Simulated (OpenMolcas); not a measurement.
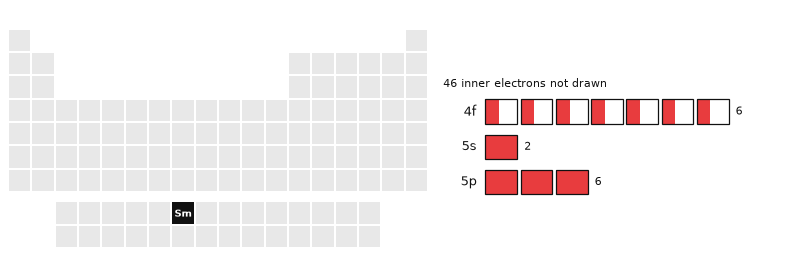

Left, the place of samarium in the periodic table; right, the outer shells of the leading configuration of the lowest level: a box for each of the 2l + 1 orbitals, shaded by the share of the shell that is filled, with the electron count at the right.

**Multiconfigurational calculation for Sm²⁺ (part 1 of 2)**

System: Sm²⁺, among 8 point charges of −1.5 e at 2.71 Å, cube (Oh), whose field is part of the energies.
Method: state-averaged CASSCF, active space 6 electrons in the shell 4f, basis ANO-RCC-VDZP, DKH2 scalar Hamiltonian, spin-orbit coupling by RASSI with atomic mean-field integrals (OpenMolcas).

**Key numbers**

| quantity | value |
| --- | --- |
| outcome | converged |
| energy of the lowest spin-free term | −10422.56821 hartree |
| energy of the lowest spin-orbit level | −10422.58058 hartree |
| largest spread among components of a term | 0.0 cm⁻¹ |
| hardware | 1 CPU thread, shared host |
| wall time | 76 s |

**Notes**

Without dynamic correlation the splittings between terms come out too large, often by 20 to 50 %. Caveats: high states of lower spin left out of the spin-orbit mixing; point charges have no covalency; spin-free states above about 44,000 cm⁻¹ are left out of the spin-orbit step.

**The input**
```
&GATEWAY
Coord
1

Sm 0.0 0.0 0.0
Basis=ANO-RCC-VDZP
Group=XYZ
NoMove
AngMom=0.0 0.0 0.0
AMFI
XField
4 Angstrom 0
1.564619 1.564619 1.564619 -1.500000
1.564619 1.564619 -1.564619 -1.500000
1.564619 -1.564619 1.564619 -1.500000
1.564619 -1.564619 -1.564619 -1.500000
&SEWARD
&RASSCF
FileOrb=start.orb
Symmetry=1
Spin=7
nActEl=6 0 0
Inactive=15 12
Ras2=0 7
CIRoot=7 7 1
SDav=7
CIMx=300
Iter=120 100
PrWF=0.3
OrbListing=Nothing
MaxOrb=0
>>> COPY $Project.JobIph JOB001
&RASSCF
FileOrb=start.orb
Symmetry=1
Spin=5
nActEl=6 0 0
Inactive=15 12
Ras2=0 7
CIRoot=140 140 1
SDav=140
CIMx=300
Iter=120 100
PrWF=0.3
OrbListing=Nothing
MaxOrb=0
CIOnly
>>> COPY $Project.JobIph JOB002
&RASSCF
FileOrb=start.orb
Symmetry=1
Spin=3
nActEl=6 0 0
Inactive=15 12
Ras2=0 7
CIRoot=162 162 1
SDav=588
CIMx=300
Iter=120 100
PrWF=0.3
OrbListing=Nothing
MaxOrb=0
CIOnly
>>> COPY $Project.JobIph JOB003
&RASSCF
FileOrb=start.orb
Symmetry=1
Spin=1
nActEl=6 0 0
Inactive=15 12
Ras2=0 7
CIRoot=162 162 1
SDav=490
CIMx=300
Iter=120 100
PrWF=0.3
OrbListing=Nothing
MaxOrb=0
CIOnly
>>> COPY $Project.JobIph JOB004
&RASSI
NrOfJobIphs=3 7 86 75
1 2 3 4 5 6 7
1 2 3 4 5 6 7 8 9 10 11 12 13 14 15 16 17 18 19 20 21 22 23 24 25 26 27
28 29 30 31 32 33 34 35 36 37 38 39 40 41 42 43 44 45 46 47 48 49 50 51
52 53 54 55 56 57 58 59 60 61 62 63 64 65 66 67 68 69 70 71 72 73 74 75
76 77 78 79 80 81 82 83 84 85 86
1 2 3 4 5 6 7 8 9 10 11 12 13 14 15 16 17 18 19 20 21 22 23 24 25 26 27
28 29 30 31 32 33 34 35 36 37 38 39 40 41 42 43 44 45 46 47 48 49 50 51
52 53 54 55 56 57 58 59 60 61 62 63 64 65 66 67 68 69 70 71 72 73 74 75
IphNames
JOB001
JOB002
JOB003
EJob
SpinOrbit
DIPRint=1.0
SOCoupling=1000.0
Subsets=2
Property=9
'ANGMOM' 1 'ANGMOM' 2 'ANGMOM' 3 'MLTPL  1' 1 'MLTPL  1' 2 'MLTPL  1' 3
'AMFI' 1 'AMFI' 2 'AMFI' 3
SOProperty=3
'ANGMOM' 1 'ANGMOM' 2 'ANGMOM' 3
```

The file start.orb holds starting orbitals from an earlier step. A driver script formed the levels outside the program, from RASSI's spin-orbit matrix and the active-space energies, averaged over the components of each term or state.

Launched with:
```bash
OMP_NUM_THREADS=1 MOLCAS_MEM=2252 MOLCAS_PROJECT=a pymolcas a.inp > a.log  # once for each step of the input, in one work folder
```

**Log (extracts)**
```
--- SEWARD ---
Basis set label: SM.ANO-RCC...7S6P4D2F1G.

      Electronic valence basis set:
      ------------------
      Associated Effective Charge  62.000000 au
      Associated Actual Charge     62.000000 au
      Nuclear Model: Point charge

      Shell  nPrim  nBasis  Cartesian Spherical Contaminant
         s      25       7        X
         p      22       6        X
         d      15       4                 X
         f      11       2                 X
         g       4       1                 X
                  Relativistic Douglas-Kroll-Hess integrals:
                    - DKH order of Hamiltonian: 2
                    - DKH order of Properties : 0
                  Atomic mean-field integrals
--- RASSCF ---
Wave function specifications:
      -----------------------------

      Number of closed shell electrons          54
      Number of electrons in active shells       6
      Max number of holes in RAS1 space          0
      Max nr of electrons in RAS3 space          0
      Number of inactive orbitals               27
      Number of active orbitals                  7
      Number of secondary orbitals              34
      Spin quantum number                      3.0
      State symmetry                             1
Orbital specifications:
      -----------------------

      Symmetry species                           1   2
                                                ag  au
      Frozen orbitals                            0   0
      Inactive orbitals                         15  12
      Active orbitals                            0   7
      RAS1 orbitals                              0   0
      RAS2 orbitals                              0   7
      RAS3 orbitals                              0   0
      Secondary orbitals                        21  13
      Deleted orbitals                           0   0
      Number of basis functions                 36  32
      Number of CSFs                             7
      Number of root(s) required                 7
      Iter CI   SX   CI       RASSCF       Energy    max ROT     max BLB   max BLB  Level Ln srch  Step   QN
          iter iter root      energy       change     param      element    value   shift minimum  type update
 Nr of preliminary CI iterations:   1
      Total energies have been shifted. Add               -10000.00 au
        1   1    8    0  -422.55910915    0.00E+00  -2.51E-02   14  27 1  5.48E-02*  0.58   0.00    SX    NO
        2   1    8    0  -422.56390882   -4.80E-03*  1.56E-02    9  25 2  3.78E-02*  0.48   0.00    SX    NO
        3   1    8    0  -422.56543596   -1.53E-03* -1.06E-02   14  27 1  2.38E-02*  0.54   0.00    SX    NO
        4   1    8    0  -422.56615034   -7.14E-04*  6.79E-03   14  27 1 -1.63E-02*  0.50   0.00    SX    NO
        5   1    8    0  -422.56643734   -2.87E-04* -2.70E-03   14  27 1  1.08E-02*  0.53   0.60    LS   YES
        6   1    7    0  -422.56667788   -2.41E-04*  3.05E-04   10  20 2  9.18E-04*  0.52   1.02    QN   YES
        7   1    6    0  -422.56668021   -2.33E-06*  2.13E-04   10  20 2  4.45E-04*  0.52   1.70    LS   YES
        8   1    6    0  -422.56668068   -4.75E-07* -3.34E-05   12  22 2  1.15E-04*  0.52   1.00    QN   YES
        9   1    5    0  -422.56668072   -3.93E-08*  6.41E-06   15  16 1 -2.18E-05   0.52   1.08    QN   YES
       10   1    4    0  -422.56668072   -7.77E-10   2.09E-06   15  16 1 -6.58E-06   0.52   1.26    QN   YES
      Convergence after 10 iterations
       11   1    4    0  -422.56668072   -5.82E-11   2.09E-06   15  17 1  6.05E-07   0.52   1.26    QN   YES
      Natural orbitals and occupation numbers for root  1
      sym 2:   1.000000  -0.000000   1.000000   1.000000   1.000000   1.000000   1.000000
      Natural orbitals and occupation numbers for root  2
      sym 2:  -0.000000   1.000000   1.000000   1.000000   1.000000   1.000000   1.000000
      Natural orbitals and occupation numbers for root  3
      sym 2:   1.000000   1.000000   1.000000   1.000000   0.000000   1.000000   1.000000
::    RASSCF root number  1 Total energy: -10422.56821078
::    RASSCF root number  2 Total energy: -10422.56673151
::    RASSCF root number  3 Total energy: -10422.56673151
::    RASSCF root number  4 Total energy: -10422.56673151
::    RASSCF root number  5 Total energy: -10422.56611992
::    RASSCF root number  6 Total energy: -10422.56611992
::    RASSCF root number  7 Total energy: -10422.56611992
--- RASSCF ---
Wave function specifications:
      -----------------------------

      Number of closed shell electrons          54
      Number of electrons in active shells       6
      Max number of holes in RAS1 space          0
      Max nr of electrons in RAS3 space          0
      Number of inactive orbitals               27
      Number of active orbitals                  7
      Number of secondary orbitals              34
      Spin quantum number                      2.0
      State symmetry                             1
Orbital specifications:
      -----------------------

      Symmetry species                           1   2
                                                ag  au
      Frozen orbitals                            0   0
      Inactive orbitals                         15  12
      Active orbitals                            0   7
      RAS1 orbitals                              0   0
      RAS2 orbitals                              0   7
      RAS3 orbitals                              0   0
      Secondary orbitals                        21  13
      Deleted orbitals                           0   0
      Number of basis functions                 36  32
      Number of CSFs                           140
      Number of root(s) required               140
      Iter CI   SX   CI       RASSCF       Energy    max ROT     max BLB   max BLB  Level Ln srch  Step   QN
          iter iter root      energy       change     param      element    value   shift minimum  type update
 Nr of preliminary CI iterations:   1
        1   1    0    0-10422.36648916    0.00E+00   0.00E+00   16  29 2 -1.80E-02*  0.00   0.00    SX    NO
      Natural orbitals and occupation numbers for root  1
      sym 2:   0.834420   0.794549   0.950234   0.950936   0.806896   0.815908   0.847058
      Natural orbitals and occupation numbers for root  2
      sym 2:   0.898010   0.794549   0.787636   0.785200   0.927269   0.929958   0.877377
      Natural orbitals and occupation numbers for root  3
      sym 2:   0.821581   0.917079   0.924875   0.784527   0.852851   0.783472   0.915615
::    RASSCF root number  1 Total energy: -10422.46826573
::    RASSCF root number  2 Total energy: -10422.46826573
::    RASSCF root number  3 Total energy: -10422.46789704
::    RASSCF root number  4 Total energy: -10422.46789704
::    RASSCF root number  5 Total energy: -10422.46789704
::    RASSCF root number  6 Total energy: -10422.45458509
::    RASSCF root number  7 Total energy: -10422.45456888
::    RASSCF root number  8 Total energy: -10422.45456888
::    RASSCF root number  9 Total energy: -10422.45456888
::    RASSCF root number 10 Total energy: -10422.45456040
::    RASSCF root number 11 Total energy: -10422.45456040
::    RASSCF root number 12 Total energy: -10422.45333278
::    RASSCF root number 13 Total energy: -10422.45333278
::    RASSCF root number 14 Total energy: -10422.45333278
::    RASSCF root number 15 Total energy: -10422.45315037
::    RASSCF root number 16 Total energy: -10422.45315037
::    RASSCF root number 17 Total energy: -10422.45315037
::    RASSCF root number 18 Total energy: -10422.45277084
::    RASSCF root number 19 Total energy: -10422.45277084
::    RASSCF root number 20 Total energy: -10422.45269237
::    RASSCF root number 21 Total energy: -10422.45269237
::    RASSCF root number 22 Total energy: -10422.45269237
::    RASSCF root number 23 Total energy: -10422.44890340
::    RASSCF root number 24 Total energy: -10422.44890340
::    RASSCF root number 25 Total energy: -10422.44890340
::    RASSCF root number 26 Total energy: -10422.44844964
::    RASSCF root number 27 Total energy: -10422.44844964
::    RASSCF root number 28 Total energy: -10422.44816505
::    RASSCF root number 29 Total energy: -10422.44816505
::    RASSCF root number 30 Total energy: -10422.44816505
--- RASSCF ---
Wave function specifications:
      -----------------------------

      Number of closed shell electrons          54
      Number of electrons in active shells       6
      Max number of holes in RAS1 space          0
      Max nr of electrons in RAS3 space          0
      Number of inactive orbitals               27
      Number of active orbitals                  7
      Number of secondary orbitals              34
      Spin quantum number                      1.0
      State symmetry                             1
Orbital specifications:
      -----------------------

      Symmetry species                           1   2
                                                ag  au
      Frozen orbitals                            0   0
      Inactive orbitals                         15  12
      Active orbitals                            0   7
      RAS1 orbitals                              0   0
      RAS2 orbitals                              0   7
      RAS3 orbitals                              0   0
      Secondary orbitals                        21  13
      Deleted orbitals                           0   0
      Number of basis functions                 36  32
      Number of CSFs                           588
      Number of root(s) required               162
      Iter CI   SX   CI       RASSCF       Energy    max ROT     max BLB   max BLB  Level Ln srch  Step   QN
          iter iter root      energy       change     param      element    value   shift minimum  type update
 Nr of preliminary CI iterations:   1
        1   1    0    0-10422.36020324    0.00E+00   0.00E+00   16  29 2 -1.93E-02*  0.00   0.00    SX    NO
      Natural orbitals and occupation numbers for root  1
      sym 2:   0.880530   0.807377   0.855652   0.842104   0.881460   0.853483   0.879394
      Natural orbitals and occupation numbers for root  2
      sym 2:   0.880578   0.807378   0.855509   0.842096   0.879409   0.853614   0.881416
      Natural orbitals and occupation numbers for root  3
      sym 2:   0.879594   0.807473   0.841247   0.855377   0.880757   0.854198   0.881355
::    RASSCF root number  1 Total energy: -10422.38460835
::    RASSCF root number  2 Total energy: -10422.38460835
::    RASSCF root number  3 Total energy: -10422.38460835
::    RASSCF root number  4 Total energy: -10422.37977835
::    RASSCF root number  5 Total energy: -10422.37977835
::    RASSCF root number  6 Total energy: -10422.37977835
::    RASSCF root number  7 Total energy: -10422.37971461
::    RASSCF root number  8 Total energy: -10422.37971461
::    RASSCF root number  9 Total energy: -10422.37967727
::    RASSCF root number 10 Total energy: -10422.37967727
::    RASSCF root number 11 Total energy: -10422.37967727
::    RASSCF root number 12 Total energy: -10422.37964287
::    RASSCF root number 13 Total energy: -10422.37962802
::    RASSCF root number 14 Total energy: -10422.37962802
::    RASSCF root number 15 Total energy: -10422.37962802
::    RASSCF root number 16 Total energy: -10422.37930818
::    RASSCF root number 17 Total energy: -10422.37930818
::    RASSCF root number 18 Total energy: -10422.37930818
::    RASSCF root number 19 Total energy: -10422.37929060
::    RASSCF root number 20 Total energy: -10422.37929060
::    RASSCF root number 21 Total energy: -10422.37896800
::    RASSCF root number 22 Total energy: -10422.37896800
::    RASSCF root number 23 Total energy: -10422.37896800
::    RASSCF root number 24 Total energy: -10422.37895561
::    RASSCF root number 25 Total energy: -10422.37895561
::    RASSCF root number 26 Total energy: -10422.37895561
::    RASSCF root number 27 Total energy: -10422.37601793
::    RASSCF root number 28 Total energy: -10422.37601793
::    RASSCF root number 29 Total energy: -10422.37601793
::    RASSCF root number 30 Total energy: -10422.37596535
--- RASSCF ---
Wave function specifications:
      -----------------------------

      Number of closed shell electrons          54
      Number of electrons in active shells       6
      Max number of holes in RAS1 space          0
      Max nr of electrons in RAS3 space          0
      Number of inactive orbitals               27
      Number of active orbitals                  7
      Number of secondary orbitals              34
      Spin quantum number                      0.0
      State symmetry                             1
Orbital specifications:
      -----------------------

      Symmetry species                           1   2
                                                ag  au
      Frozen orbitals                            0   0
      Inactive orbitals                         15  12
      Active orbitals                            0   7
      RAS1 orbitals                              0   0
      RAS2 orbitals                              0   7
      RAS3 orbitals                              0   0
      Secondary orbitals                        21  13
      Deleted orbitals                           0   0
      Number of basis functions                 36  32
      Number of CSFs                           490
      Number of root(s) required               162
      Iter CI   SX   CI       RASSCF       Energy    max ROT     max BLB   max BLB  Level Ln srch  Step   QN
          iter iter root      energy       change     param      element    value   shift minimum  type update
 Nr of preliminary CI iterations:   1
        1   1    0    0-10422.31305288    0.00E+00   0.00E+00   16  29 2 -2.36E-02*  0.00   0.00    SX    NO
      Natural orbitals and occupation numbers for root  1
      sym 2:   0.880418   0.811163   0.849194   0.849194   0.880418   0.849194   0.880418
      Natural orbitals and occupation numbers for root  2
      sym 2:   0.977420   0.416682   0.883686   0.883686   0.977420   0.883686   0.977420
      Natural orbitals and occupation numbers for root  3
      sym 2:   0.961073   0.356761   0.770895   0.917566   1.004046   0.974986   1.014673
::    RASSCF root number  1 Total energy: -10422.34687199
::    RASSCF root number  2 Total energy: -10422.34340133
::    RASSCF root number  3 Total energy: -10422.34339171
::    RASSCF root number  4 Total energy: -10422.34339171
::    RASSCF root number  5 Total energy: -10422.34339171
::    RASSCF root number  6 Total energy: -10422.34338258
::    RASSCF root number  7 Total energy: -10422.34338258
::    RASSCF root number  8 Total energy: -10422.34338258
::    RASSCF root number  9 Total energy: -10422.34337402
::    RASSCF root number 10 Total energy: -10422.34266887
::    RASSCF root number 11 Total energy: -10422.34266887
::    RASSCF root number 12 Total energy: -10422.34266887
::    RASSCF root number 13 Total energy: -10422.34263287
::    RASSCF root number 14 Total energy: -10422.34263287
::    RASSCF root number 15 Total energy: -10422.34253180
::    RASSCF root number 16 Total energy: -10422.34253180
::    RASSCF root number 17 Total energy: -10422.34253180
::    RASSCF root number 18 Total energy: -10422.34237238
::    RASSCF root number 19 Total energy: -10422.34237238
::    RASSCF root number 20 Total energy: -10422.34237238
::    RASSCF root number 21 Total energy: -10422.34217329
::    RASSCF root number 22 Total energy: -10422.34217329
::    RASSCF root number 23 Total energy: -10422.34215709
::    RASSCF root number 24 Total energy: -10422.34215709
::    RASSCF root number 25 Total energy: -10422.34215709
::    RASSCF root number 26 Total energy: -10422.34213272
::    RASSCF root number 27 Total energy: -10422.33783355
::    RASSCF root number 28 Total energy: -10422.33783355
::    RASSCF root number 29 Total energy: -10422.33783355
::    RASSCF root number 30 Total energy: -10422.33782411
```

(Continued in part 2.)
